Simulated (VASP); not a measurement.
# HoTl3: vacancies and antisites compared

Aim: formation energies of the vacancies and antisites of HoTl3, in the two limits of its composition. The start is a cell from a database of measured crystal structures.

Main program and level: VASP 6.6.1; PBEsol, 4f electrons in the core; plane waves and PAW (Tl, Ho_3), in the first sound run; inputs show where later runs differ.

## (1) The host crystal

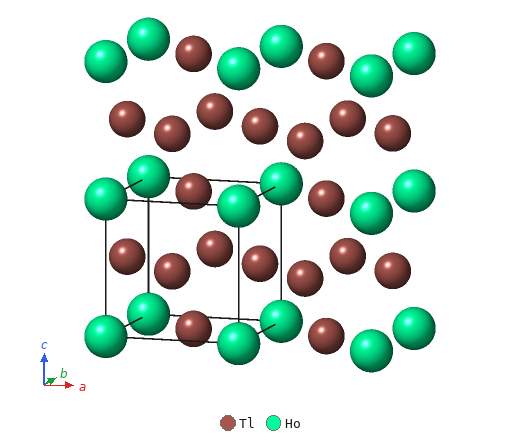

The starting structure, seen slightly off an axis (thallium brown, holmium green). 2×1×2 cells are drawn. Some periodic images of atoms are drawn too.

Structure file:

```cif
data_structure
_symmetry_space_group_name_H-M 'P 1'
_symmetry_Int_Tables_number 1
_cell_length_a 4.6660
_cell_length_b 4.6660
_cell_length_c 4.6660
_cell_angle_alpha 90.000
_cell_angle_beta 90.000
_cell_angle_gamma 90.000
_cell_volume 101.59
loop_
_atom_site_label
_atom_site_type_symbol
_atom_site_fract_x
_atom_site_fract_y
_atom_site_fract_z
_atom_site_occupancy
Tl1 Tl 0.50000 0.50000 0.00000 1
Tl2 Tl 0.50000 0.00000 0.50000 1
Tl3 Tl 0.00000 0.50000 0.50000 1
Ho4 Ho 0.00000 0.00000 0.00000 1
```

## (2) The host at zero pressure

First cell and atoms are relaxed at a raised cutoff, so that later runs start from this functional's own cell.

INCAR

```
SYSTEM = HoTl3
PREC = Accurate
ENCUT = 350
EDIFF = 1E-06
NELM = 120
ISMEAR = 1
SIGMA = 0.15
LREAL = .FALSE.
ALGO = Normal
GGA = PS
NBANDS = 15
LORBIT = 11
LWAVE = .FALSE.
LCHARG = .FALSE.
KPAR = 8
IBRION = 2
NSW = 40
ISIF = 3
EDIFFG = -0.02
POTIM = 0.4
```

POSCAR

```
HoTl3
1.0
    4.6660000000      0.0000000000      0.0000000000
    0.0000000000      4.6660000000      0.0000000000
    0.0000000000      0.0000000000      4.6660000000
Tl Ho
3 1
Direct
    0.5000000000      0.5000000000      0.0000000000
    0.5000000000      0.0000000000      0.5000000000
    0.0000000000      0.5000000000      0.5000000000
    0.0000000000      0.0000000000      0.0000000000
```

KPOINTS

```
Automatic mesh
0
Gamma
5 5 5
0 0 0
```

PAW data sets: Tl and Ho_3 (PBE family, release 64).

On the command line:

```sh
> mpirun -np 8 vasp_std
```

Log:

```text
[banner, memory and clock lines left out]
running    8 mpi-ranks, on    1 nodes
 distrk:  each k-point on    1 cores,    8 groups
 distr:  one band on    1 cores,    1 groups

 POSCAR found type information on POSCAR TlHo
 POSCAR found :  2 types and       4 ions
|                                                                             |
|           W    W    AA    RRRRR   N    N  II  N    N   GGGG   !!!           |
|           W    W   A  A   R    R  NN   N  II  NN   N  G    G  !!!           |
|           W    W  A    A  R    R  N N  N  II  N N  N  G       !!!           |
|           W WW W  AAAAAA  RRRRR   N  N N  II  N  N N  G  GGG   !            |
|           WW  WW  A    A  R   R   N   NN  II  N   NN  G    G                |
|           W    W  A    A  R    R  N    N  II  N    N   GGGG   !!!           |
|                                                                             |
|     For optimal performance we recommend to set                             |
|       NCORE = 2 up to number-of-cores-per-socket                            |
|     NCORE specifies how many cores store one orbital (NPAR=cpu/NCORE).      |
|     This setting can greatly improve the performance of VASP for DFT.       |
|     The default, NCORE=1 might be grossly inefficient on modern             |
|     multi-core architectures or massively parallel machines. Do your        |
|     Unfortunately you need to use the default for GW and RPA                |
|     calculations (for HF NCORE is supported but not extensively tested      |
|     yet).                                                                   |
|                                                                             |

|                                                                             |
|               ----> ADVICE to this user running VASP <----                  |
|                                                                             |
|     You enforced a specific xc type in the INCAR file but a different       |
|     [... a line on the potential file left out ...]
|     I HOPE YOU KNOW WHAT YOU ARE DOING!                                     |
|                                                                             |

 LDA part: xc-table for (Slater+PW92), standard interpolation
 POSCAR, INCAR and KPOINTS ok, starting setup
 FFT: planning ... GRIDC
 FFT: planning ... GRID_SOFT
 FFT: planning ... GRID
 WAVECAR not read
 entering main loop
       N       E                     dE             d eps       ncg     rms          rms(c)
DAV:   1     0.732977708646E+02    0.73298E+02   -0.52541E+03   340   0.703E+02
DAV:   2    -0.866948919694E+01   -0.81967E+02   -0.79390E+02   496   0.229E+02
DAV:   3    -0.137136888512E+02   -0.50442E+01   -0.49306E+01   379   0.435E+01
DAV:   4    -0.141234222366E+02   -0.40973E+00   -0.40824E+00   456   0.185E+01
DAV:   5    -0.141367082314E+02   -0.13286E-01   -0.13280E-01   411   0.217E+00    0.168E+01
DAV:   6    -0.140118305748E+02    0.12488E+00   -0.47973E-02   485   0.181E+00    0.994E+00
DAV:   7    -0.139487719105E+02    0.63059E-01   -0.90417E-02   499   0.255E+00    0.328E-01
DAV:   8    -0.139486699883E+02    0.10192E-03   -0.47022E-03   356   0.414E-01    0.125E-01
DAV:   9    -0.139487185140E+02   -0.48526E-04   -0.75943E-04   508   0.317E-01    0.269E-02
DAV:  10    -0.139487182456E+02    0.26841E-06   -0.26445E-05   471   0.373E-02    0.120E-02
DAV:  11    -0.139487175307E+02    0.71486E-06   -0.57653E-06   454   0.177E-02
   1 F= -.13948718E+02 E0= -.13944641E+02  d E =-.139487E+02
 curvature:   0.00 expect dE= 0.000E+00 dE for cont linesearch  0.000E+00
 trial: gam= 0.00000 g(F)=  0.000E+00 g(S)=  0.114E-03 ort = 0.000E+00 (trialstep = 0.100E+01)
 search vector abs. value=  0.114E-03
 reached required accuracy - stopping structural energy minimisation
```

Wall time 2.2 s (8 MPI ranks of AMD EPYC 9R45, shared host); peak memory 1.1 GiB; 13 s of CPU time.

The logs omit lines about the potential files and the build; timing stands in the text.

From OUTCAR (step 2):

```text
ion  position               nearest neighbor table
   1  0.500  0.500  0.000-   2 3.30   3 3.30   4 3.30   2 3.30   3 3.30   2 3.30   4 3.30   2 3.30
                             3 3.30   4 3.30   3 3.30   4 3.30
   2  0.500  0.000  0.500-   1 3.30   3 3.30   4 3.30   1 3.30   4 3.30   1 3.30   3 3.30   1 3.30
                             3 3.30   4 3.30   4 3.30   3 3.30
   3  0.000  0.500  0.500-   1 3.30   2 3.30   4 3.30   1 3.30   4 3.30   2 3.30   4 3.30   4 3.30
                             1 3.30   2 3.30   1 3.30   2 3.30
   4  0.000  0.000  0.000-   1 3.30   2 3.30   3 3.30   2 3.30   3 3.30   1 3.30   3 3.30   3 3.30
                             1 3.30   2 3.30   2 3.30   1 3.30

  LATTYP: Found a simple cubic cell.
 ALAT       =     4.6660000000

 Subroutine GETGRP returns: Found 48 space group operations
 (whereof 48 operations were pure point group operations)

The static configuration has the point symmetry O_h .

 Found     10 irreducible k-points:

   k-points           NKPTS =     10   k-points in BZ     NKDIM =     10   number of bands    NBANDS=     15

   dimension x,y,z NGX =    28 NGY =   28 NGZ =   28
   dimension x,y,z NGXF=    56 NGYF=   56 NGZF=   56

   ENCUT  =  350.0 eV  25.72 Ry    5.07 a.u.   7.12  7.12  7.12*2*pi/ulx,y,z

   NELECT =      18.0000    total number of electrons

 k-points in reciprocal lattice and weights: Automatic mesh
   0.00000000  0.00000000  0.00000000       0.008
   0.20000000  0.00000000  0.00000000       0.048
   0.40000000  0.00000000  0.00000000       0.048
   0.20000000  0.20000000  0.00000000       0.096
   0.40000000  0.20000000  0.00000000       0.192
   0.40000000  0.40000000  0.00000000       0.096
   0.20000000  0.20000000  0.20000000       0.064
   0.40000000  0.20000000  0.20000000       0.192
   0.40000000  0.40000000  0.20000000       0.192
   0.40000000  0.40000000  0.40000000       0.064

 average (electrostatic) potential at core
       1 -39.6682       2 -39.6682       3 -39.6682       4 -32.1162

 E-fermi :   5.0356

 k-point     1 :       0.0000    0.0000    0.0000
  band No.  band energies     occupation
    ...
      5       1.2936      2.00000
      6       1.2936      2.00000
      7       3.7540      2.00000
      8       3.7540      2.00000
      9       3.7540      2.00000
     10       7.5532     -0.00000
     11       7.5532     -0.00000
     12       7.5532     -0.00000
     13       8.1069      0.00000
     14       8.1069      0.00000
    ...

 k-point     2 :       0.2000    0.0000    0.0000
  band No.  band energies     occupation
    ...
      5      -0.1129      2.00000
      6       1.4835      2.00000
      7       3.8479      2.00000
      8       3.8479      2.00000
      9       4.7231      2.01211
     10       6.2519     -0.00000
     11       7.0789     -0.00000
     12       7.0789     -0.00000
     13       7.5276     -0.00000
     14       8.1739      0.00000
    ...

 k-point     3 :       0.4000    0.0000    0.0000
  band No.  band energies     occupation
    ...
      5      -2.0322      2.00000
      6       1.9288      2.00000
      7       3.9248      2.00000
      8       3.9248      2.00000
      9       4.6663      2.00274
     10       5.8637     -0.00000
     11       7.0294     -0.00000
     12       7.0294     -0.00000
     13       7.4867     -0.00000
     14       8.2625      0.00000
    ...

  Total        0.0628222      0.0628222      0.0628222      0.0000000      0.0000000     -0.0000000
  in kB        0.9908087      0.9908087      0.9908087      0.0000000      0.0000000     -0.0000000
  external PRESSURE =       0.9908087 kB  Pullay stress =       0.0000000 kB

  energy-cutoff  :      350.00
  volume of cell :      101.59
      direct lattice vectors                 reciprocal lattice vectors
     4.666000000  0.000000000  0.000000000     0.214316331  0.000000000  0.000000000
     0.000000000  4.666000000  0.000000000     0.000000000  0.214316331  0.000000000
     0.000000000  0.000000000  4.666000000     0.000000000  0.000000000  0.214316331

 POSITION                                       TOTAL-FORCE (eV/Angst)
 -----------------------------------------------------------------------------------
      2.33300      2.33300      0.00000         0.000000      0.000000      0.000000
      2.33300      0.00000      2.33300         0.000000      0.000000      0.000000
      0.00000      2.33300      2.33300         0.000000      0.000000      0.000000
      0.00000      0.00000      0.00000         0.000000      0.000000      0.000000
 -----------------------------------------------------------------------------------
    total drift:                               -0.000000     -0.000000     -0.000000

  FREE ENERGIE OF THE ION-ELECTRON SYSTEM (eV)
  ---------------------------------------------------
  free  energy   TOTEN  =       -13.9487175307 eV

  energy  without entropy=      -13.9364881358  energy(sigma->0) =      -13.94464107

 reached required accuracy - stopping structural energy minimisation

 total charge
# of ion       s       p       d       tot
------------------------------------------
    1        1.559   1.019   0.107   2.685
    2        1.559   1.019   0.107   2.685
    3        1.559   1.019   0.107   2.685
    4        0.313   6.438   1.124   7.876
--------------------------------------------------
tot          4.991   9.494   1.446  15.931

[... 3 further parts left out ...]
```

CONTCAR:

```
HoTl3
   1.00000000000000
     4.6660000000000004    0.0000000000000000    0.0000000000000000
     0.0000000000000000    4.6660000000000004    0.0000000000000000
     0.0000000000000000    0.0000000000000000    4.6660000000000004
  Tl              Ho
     3     1
Direct
     0.5000000000000000    0.5000000000000000    0.0000000000000000
     0.5000000000000000    0.0000000000000000    0.5000000000000000
     0.0000000000000000    0.5000000000000000    0.5000000000000000
     0.0000000000000000    0.0000000000000000    0.0000000000000000
```

The data set Ho_3 holds the 4f electrons frozen in the core, so no f bands or f moments appear. The k-mesh is coarse for a metal. The PAW data sets were made with PBE, which is usual practice but a small mismatch for other functionals. The data set Tl keeps the semicore shell frozen, which is cheaper and a little less accurate. The run keeps the 48 symmetry operations of its start, so it cannot find a distortion of lower symmetry.

Little changed from the start: no atom moved by 0.005 Å and no cell edge by 0.1 %.

This step gave:

| Property | Result |
| --- | --- |
| electronic cycles | 11 |
| electrons | 18 |
| free energy (TOTEN) | -13.95 eV |
| energy at zero smearing | -13.94 eV |
| Fermi energy | 5.036 eV |
| metallic | yes |

The start already met the threshold, so nothing moved.

(Continued in part 2 of 6.)

[Lines on the potential files, build, host, timing and source positions are cut from VASP's logs without a mark.]

[Logs are printed without paths, hosts, clocks, repeated set-up lines and the standing remarks that a program may print on its own settings, such as how far it seeks lower states.]

[Hosts, paths, dates, database ids (printed as entryN), source tags and the programs' standing remarks are cut or masked in the printed files.]

[Runs that stopped without an error message from VASP are left out.]

[In band tables of VASP the shares of atoms and orbitals are scaled to a sum of 1 inside the atoms' spheres.]
